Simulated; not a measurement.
# Rh_Be (+2) in a 120-atom cell of Be3N2 (P6_3/mmc), part 2 of 2

One charge state (+2) of a substitutional impurity in Be3N2 (P6_3/mmc), run in a cell of 120 host atoms with 1 Be taken out and 1 Rh put in.

Plane-wave PAW DFT, PBEsol; relaxation and single points of a defect supercell at fixed charge in a uniform background.

So far: The structure; Geometry, PBEsol.

## (3) Single point on the relaxed structure

Level of this step: plane-wave PAW DFT, PBEsol; single point of a charged defect supercell on the structure relaxed with PBEsol.

The relaxed structure is kept and the sampling changed to a 2×2×2 shifted mesh. This run also reports how far each state near the gap is spread, and the spin density at the nuclei.

The sampling is now a 2×2×2 shifted mesh.

The input, qp2_M5.point/input.yaml:

```yaml
crystal:
  checkpoint: "../qp2_M5.relax.run"
  host: checkpoint
total_charge: 2
basis:
  ecutwfc: 420
  xc_grid: 2
hamiltonian:
  xc: pbesol
kpoints:
  mp_grid: { grid: [2, 2, 2], shift: [0.5, 0.5, 0.5] }
magnetization:
  spin_polarized: true
  initial_magnetization: 5
  spin_locking: { lock_magnetization: hard }
scf:
  occupations: { method: fermi_dirac, width: 0.01 }
  max_iter: 80
output:
  forces: true
  eigenvalues: true
  charged_corrections:
    epsilon: [4.54, 4.54, 5.47]
    static_epsilon: [11.71, 11.71, 32.82]
    defect_position: [0.5, 0.5, 0.75]
  eigenstates: { localisation: true }
  populations: true
  efg: {}
checkpoint:
  read: "../qp2_M5.relax.run"
  write: "../qp2_M5.point.run"
  compress: false
  write_wavefunctions: false
  write_every: 100000
```

On the command line:

```bash
> dft run input.yaml --threads 8 --pin off --max-ram 22609MiB --backend cpu --events-out ev --progress --plain --runs-dir out
```

Numbers of over 12 decimals in the logs are rounded to 6 here.

Output:

```text
[...]
crystal.checkpoint: the structure is that of <dir>, a `relax` run, at its step 10: its result, under pbesol at a charge of 2 e; 120 atoms read, 1 with a starting moment; crystal.structure_sha256 for this input is
Rh: output.efg is read without spin–orbit coupling, which moves field gradients at and beside such atoms by some per cent and up to a factor of two; PAW files take it under magnetization.noncollinear and magnetization.spin_orbit
[...]
Crystal: 120 atoms, lattice volume = 812.349 Å³
Basis set: ecut = 420 eV, 15933 PW (Γ), exchange–correlation on 144×144×144 points (8 copies of the dense FFT grid, shifted against one another)
Bands: 321, of which v1, the nominal top of the filled ones, is band 199 counted from 1 (198 counted from 0)
Symmetry: 1 space group operations
[...]
k-points: 4 of 8 (time reversal used)
[...]
Starting moments: Σ|m| = 5 μB on 1 of 120 sites; this step starts from the density that it was given
[...]
SCF iter   7: F=-31063.979398 eV  HF=-31063.979398 eV  |F-HF|=1.04e-8  |Δ(HF+E_count)|=   7.68e-9  Δρ=1.77e-6 (↑1.39e-6 ↓1.77e-6)  dr2=4.26e-8  dr2_m=6.31e-9  M=5.000 μB ∫|m|=5.052 μB  ethr=2.52e-11  ⟨swp⟩=15.0  Hψ=14525  notcnv=0
SCF 1 converged in 7 iterations: F = -31063.979398 eV  dr2 = 4.26e-8
[...]
SCF converged after 7 iterations
Stability checked in part: among states of this total moment the steps that led to this state did not find it unstable. No probe was made; neither looks for a lower state of another moment (fixed_total_moment; see scf.lower_state_search)
Magnetization: 5.0000 μB (201.0000 up, 196.0000 down)
Absolute magnetization: 5.0538 μB (∫|ρ↑−ρ↓|, with the PAW one-centre terms)
[...]
Per-site moments (μB) at R_I (Å): [(0.000437196, 0.685106), (5.525838834058685e-5, 0.678732), (0.000437051, 0.685109), [... 117 left out ...]
Free energy (F): -31063.979398 eV
[...]
Internal energy: -31063.979378 eV  (E = F + TS)
E sigma→0 (E₀):  -31063.979388 eV
Entropy (-TS):   -0.000021 eV (-0.000 meV/atom)
Fermi energy:    8.727092 (↑ 10.698948, ↓ 8.195753) eV
[...]
--- Forces (eV/Å), atoms counted from 1 ---
  atom   1  Be    -0.00281997    -0.00297384    -0.00984980
  atom   2  Be    -0.00047217     0.00193465    -0.00524970
  [... 3 atoms left out ...]
  atom   6  Be    -0.00082311    -0.01065401     0.00523892
  [... 23 atoms left out ...]
  atom  30  N      0.00004204    -0.00282490     0.02748420
  [... 63 atoms left out ...]
  atom  94  Be     0.00717394     0.01077519    -0.01506620
  atom  95  Be    -0.00697198     0.01175897    -0.01849883
  [... 2 atoms left out ...]
  atom  98  Be     0.00520099    -0.01915996     0.02739384
  [... 7 atoms left out ...]
  atom 106  Rh    -0.00411294     0.06922467    -0.03850767
  [... 2 atoms left out ...]
  atom 109  N     -0.00025555     0.02172120    -0.01980063
  [... 2 atoms left out ...]
  atom 112  N      0.00055903     0.00756340     0.00931505
  [... 5 atoms left out ...]
  atom 118  N      0.02669963    -0.03953263     0.00088553
  atom 119  N     -0.02091468    -0.03673546     0.00192586
  [... 1 atom left out ...]
  max |Σ_I F_I| component: 2.88e-5 eV/Å
--- PAW observables at the nuclei: V_zz in 10²¹ V/m², potentials from the cell's mean, atoms counted from 1 ---
  [... 10 lines on atoms farther from the defect left out ...]
  atom   6  Be V_zz =    +0.100459   η = 0.1934   by run symmetry: allowed
            electrostatic potential = -243.887106 V   contact ρ = 235.642184 e/Å³   contact ρ_s (e/Å³): all electrons +0.023147, valence +0.025340
  [... 46 lines on atoms farther from the defect left out ...]
  atom  30  N  V_zz =    -3.276566   η = 0.3739   by run symmetry: allowed
[...]
atom  94  Be V_zz =    +0.105993   η = 0.1058   by run symmetry: allowed
[...]
atom  95  Be V_zz =    +0.105760   η = 0.1000   by run symmetry: allowed
[...]
atom  98  Be V_zz =    +0.467959   η = 0.3517   by run symmetry: allowed
[...]
atom 106  Rh V_zz =   +16.683200   η = 0.0559   by run symmetry: allowed
[...]
atom 109  N  V_zz =    +1.030482   η = 0.0196   by run symmetry: allowed
[...]
atom 112  N  V_zz =    +0.108309   η = 0.1367   by run symmetry: allowed
[...]
atom 118  N  V_zz =    -3.278335   η = 0.3368   by run symmetry: allowed
[...]
atom 119  N  V_zz =    -3.276937   η = 0.3378   by run symmetry: allowed
[...]
F Makov-Payne    = n/a  (the rows are of the electrons' constant alone; dft place-levels tells what screens the charge)
[...]
--- Band table (eV; the first three rows and the last of 8) ---
[...]
[... further k-points left out ...]
--- Löwdin populations: 120 sites ---
  site symbol       q [e]    m [muB]
     0     Be      0.5167    -0.0001
     1     Be      0.5190    -0.0002
  [... 3 atoms left out ...]
     5     Be      0.5131     0.0009
  [... 23 atoms left out ...]
    29      N      6.4988     0.5210
  [... 63 atoms left out ...]
    93     Be      0.5130     0.0009
    94     Be      0.5130     0.0009
  [... 2 atoms left out ...]
    97     Be      0.5113     0.0012
  [... 7 atoms left out ...]
   105     Rh     16.1730     2.1111
  [... 2 atoms left out ...]
   108      N      6.5507     0.3789
  [... 2 atoms left out ...]
   111      N      6.7087     0.1286
  [... 5 atoms left out ...]
   117      N      6.5081     0.5104
   118      N      6.5078     0.5106
  [... 1 atom left out ...]
  spilling = 0.046387 (of n_electrons = 397.000000)
```

The job ended after 2.4 min (8 threads of Arm Neoverse V2, shared host; peak memory 8.9 GiB; 18 min of CPU time).

Under PBEsol at a 2×2×2 shifted mesh the largest force component on this structure is 0.07 eV/Å.

States next to the filling edge at the first k-point, on the run's own zero (eigenstates.tsv). The participation number counts the atoms that a state is spread over, of 120; bands count from 0.

| spin | band | energy (eV) | occupation | participation | largest share on | share |
| --- | --- | --- | --- | --- | --- | --- |
| down | 190 | 7.505 | 1.00 | 58.2 | N120 | 0.05 |
| down | 191 | 7.619 | 1.00 | 51.9 | N28 | 0.05 |
| down | 192 | 7.703 | 1.00 | 45.0 | N55 | 0.06 |
| down | 193 | 7.719 | 1.00 | 48.5 | N115 | 0.05 |
| down | 194 | 7.747 | 1.00 | 60.6 | N120 | 0.04 |
| down | 195 | 7.976 | 1.00 | 45.0 | Rh106 | 0.05 |
| down | 196 | 8.311 | 0.00 | 6.7 | Rh106 | 0.36 |
| down | 197 | 8.322 | 0.00 | 5.8 | Rh106 | 0.38 |
| down | 198 | 9.979 | 0.00 | 4.5 | Rh106 | 0.44 |
| down | 199 | 10.162 | 0.00 | 4.5 | Rh106 | 0.43 |
| down | 200 | 10.173 | 0.00 | 4.6 | Rh106 | 0.42 |
| up | 195 | 7.736 | 1.00 | 55.3 | N56 | 0.04 |
| up | 196 | 7.789 | 1.00 | 55.9 | Rh106 | 0.05 |
| up | 197 | 7.993 | 1.00 | 46.4 | N26 | 0.04 |
| up | 198 | 8.986 | 1.00 | 5.7 | Rh106 | 0.36 |
| up | 199 | 9.157 | 1.00 | 5.5 | Rh106 | 0.36 |
| up | 200 | 9.171 | 1.00 | 5.7 | Rh106 | 0.35 |
| up | 201 | 12.614 | 0.00 | 108.4 | N109 | 0.02 |
| up | 202 | 12.710 | 0.00 | 86.1 | Be107 | 0.02 |
| up | 203 | 12.773 | 0.00 | 95.0 | Be13 | 0.02 |
| up | 204 | 13.279 | 0.00 | 90.7 | N109 | 0.03 |
| up | 205 | 13.300 | 0.00 | 79.3 | Be48 | 0.03 |

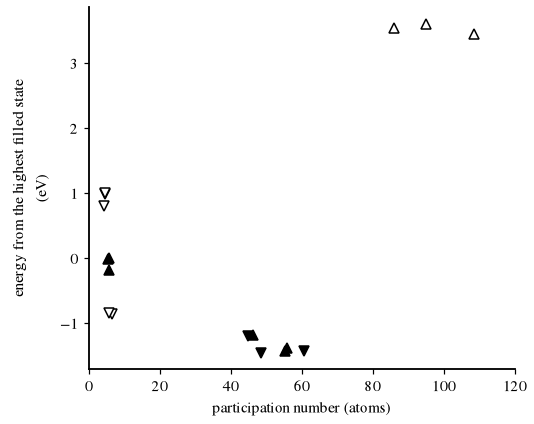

States next to the filling edge at the first k-point: energy against spread. Filled marks are occupied, open marks empty; triangles up and down are the spins.

Under PBEsol at the first k-point of a 2×2×2 shifted mesh, the highest filled state is spin up, spread over 6 of 120 atoms, and the lowest empty one, 0.86 eV below it, is spin down, spread over 7 of 120 atoms.

Löwdin populations of the atoms near the centre, and their excess over far atoms of the same element, which can also hold differences between inequivalent host sites (the log counts sites from 0):

| atom | distance from the centre (Å) | electrons | excess |
| --- | --- | --- | --- |
| Rh106 | 0.28 | 16.173 | - |
| N119 | 1.92 | 6.508 | -0.314 |
| N118 | 1.92 | 6.508 | -0.314 |
| N30 | 1.92 | 6.499 | -0.323 |
| Be95 | 2.39 | 0.513 | -0.003 |
| Be6 | 2.39 | 0.513 | -0.003 |
| Be94 | 2.39 | 0.513 | -0.003 |
| N112 | 2.43 | 6.709 | -0.114 |

The largest moments in the atoms' spheres: Rh106 1.67, N30 0.28, N119 0.28, N118 0.28, N109 0.26, N112 0.10 μB.

Isotropic hyperfine couplings from the contact spin densities (Fermi contact term with core polarisation, no dipolar part), the largest:

| atom | isotope | distance from the centre (Å) | contact spin density (e/Å³) | A (MHz) |
| --- | --- | --- | --- | --- |
| N109 | 14N | 2.46 | 0.747 | 7.2 |
| N112 | 14N | 2.43 | 0.699 | 6.7 |
| N118 | 14N | 1.92 | 0.194 | 1.9 |
| N119 | 14N | 1.92 | 0.194 | 1.9 |
| N30 | 14N | 1.92 | 0.191 | 1.8 |
| Rh106 | 103Rh | 0.28 | -0.313 | 1.3 |
| Be47 | 9Be | 5.67 | 0.0477 | -0.9 |
| Be78 | 9Be | 5.67 | 0.0477 | -0.9 |
| Be107 | 9Be | 2.95 | 0.0461 | -0.9 |
| Be108 | 9Be | 2.95 | 0.0461 | -0.9 |

From the caveats of place-levels on the PBEsol run of this state at a 2×2×2 shifted mesh, each cut to its opening words:

- charge +2 (5 μB): it parts from the run that its charge is read beside by 2 carriers, of which the mean alone is read, by its potential at epsilon [4.54, 4.54, 5.47], taken for [...]
- charge +2 (5 μB): its displacements don't fall off away from the defect: farther atoms stand 0.068 Å off the host's places
- charge +2 (5 μB): its moments are held at its close (magnetization.spin_locking), by a field of 0.444 eV a Bohr magneton, and its energy and levels are of the state that this [...]

## (4) What came out

- charge: +2
- total moment: 5.00 μB, locked in the input
- energy over the lowest state of this charge, uncorrected: 2.82 eV
- energy gained in the first finished relaxation of this state as set up: 8.83 eV, from the randomly displaced start
- largest displacement from the ideal sites: 0.28 Å
- neighbours of Rh106: N 1.94, N 1.94, N 1.94, N 2.18, Be 2.35, Be 2.35, Be 2.35 Å
- correction by place-levels, image charge and alignment (PBEsol): 1.21 eV
- move of Rh106 off its site: 0.27 Å
- highest filled state at the first k-point: spin up, spread over 6 of 120 atoms
- lowest empty state at the first k-point: 0.86 eV below it, spin down, spread over 7 of 120 atoms
- largest moment in an atom's sphere: 1.67 μB on Rh106
- largest contact hyperfine coupling: 7.2 MHz (14N, N109)

What this shows: At charge +2 the cell relaxes by 8.83 eV from its start (a figure that depends in part on that start) in its first finished relaxation; after the last one (PBEsol) atoms stand up to 0.28 Å from the ideal sites; at the first k-point the highest filled state is spread over 6 of 120 atoms and the lowest empty one lies 0.86 eV below it. place-levels (PBEsol) holds charge +2 at 1 μB (lowest), 3 μB (1.26 eV over the lowest) and 5 μB (2.70 eV over the lowest), and puts (+2/+1) at 0.95 eV above the valence top, with a gap of 3.25 eV. Another run of this charge, with another spin or start, lies 2.82 eV lower under PBEsol at a 2×2×2 shifted mesh, so this is not the ground state. The energy fell by 8.831 eV from the randomly displaced start; against the sites as typed, N30 ends farthest off, by 0.28 Å, once the mean shift is taken out. Limits: PBEsol makes the gap too small and tends to spread out bound carriers; spin–orbit coupling, which can matter with heavy atoms, is left out.

[Logs are printed without paths, hosts, clocks, repeated set-up lines and the standing remarks that a program may print on its own settings, such as how far it seeks lower states.]

[Hosts, paths, dates, database ids (printed as entryN), source tags and the programs' standing remarks are cut or masked in the printed files.]

[A defect's name tells the site on which it was built; relaxed atoms can leave that site.]

[For some hosts the program warned that the k-mesh of the response run may be too coarse for force constants and the static dielectric constant; such warnings are not shown here.]
